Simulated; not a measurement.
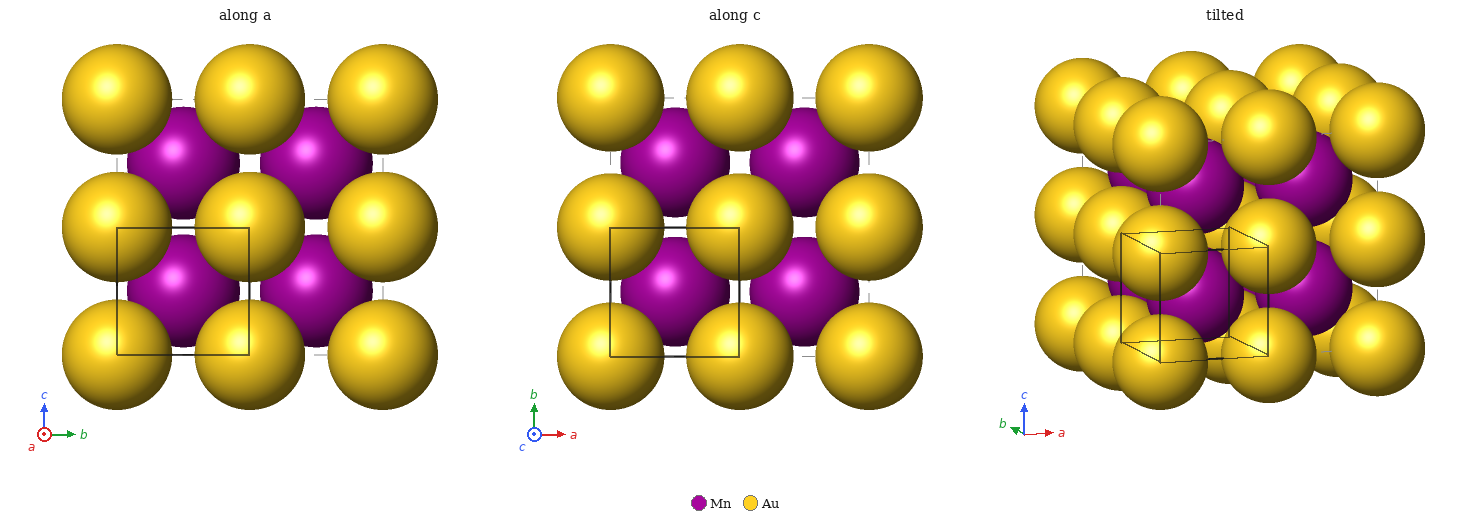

A space-filling rendering, viewed along the a axis, along the c axis and slightly off an axis. A 2×2×2 array of cells is drawn; the conventional unit cell has the solid edges. Cell: a = 3.272 Å, b = 3.272 Å, c = 3.144 Å, α = 90.00°, β = 90.00°, γ = 90.00°.

The structure is one of MnAu. Its lattice is primitive tetragonal, its space group P4/mmm (No. 123). The cell comprises 1 formula unit: 1 Mn, 1 Au.

It goes back to a structure listed in the Materials Project. The cell was then strained or its atoms displaced on purpose. It was the input of a calculation with the program.

The run behind this (2 atoms in its input) took 18 s on 4 threads of Arm Neoverse V2, with a peak memory of 0.81 GiB. The host was shared with other jobs. The program was a development build.
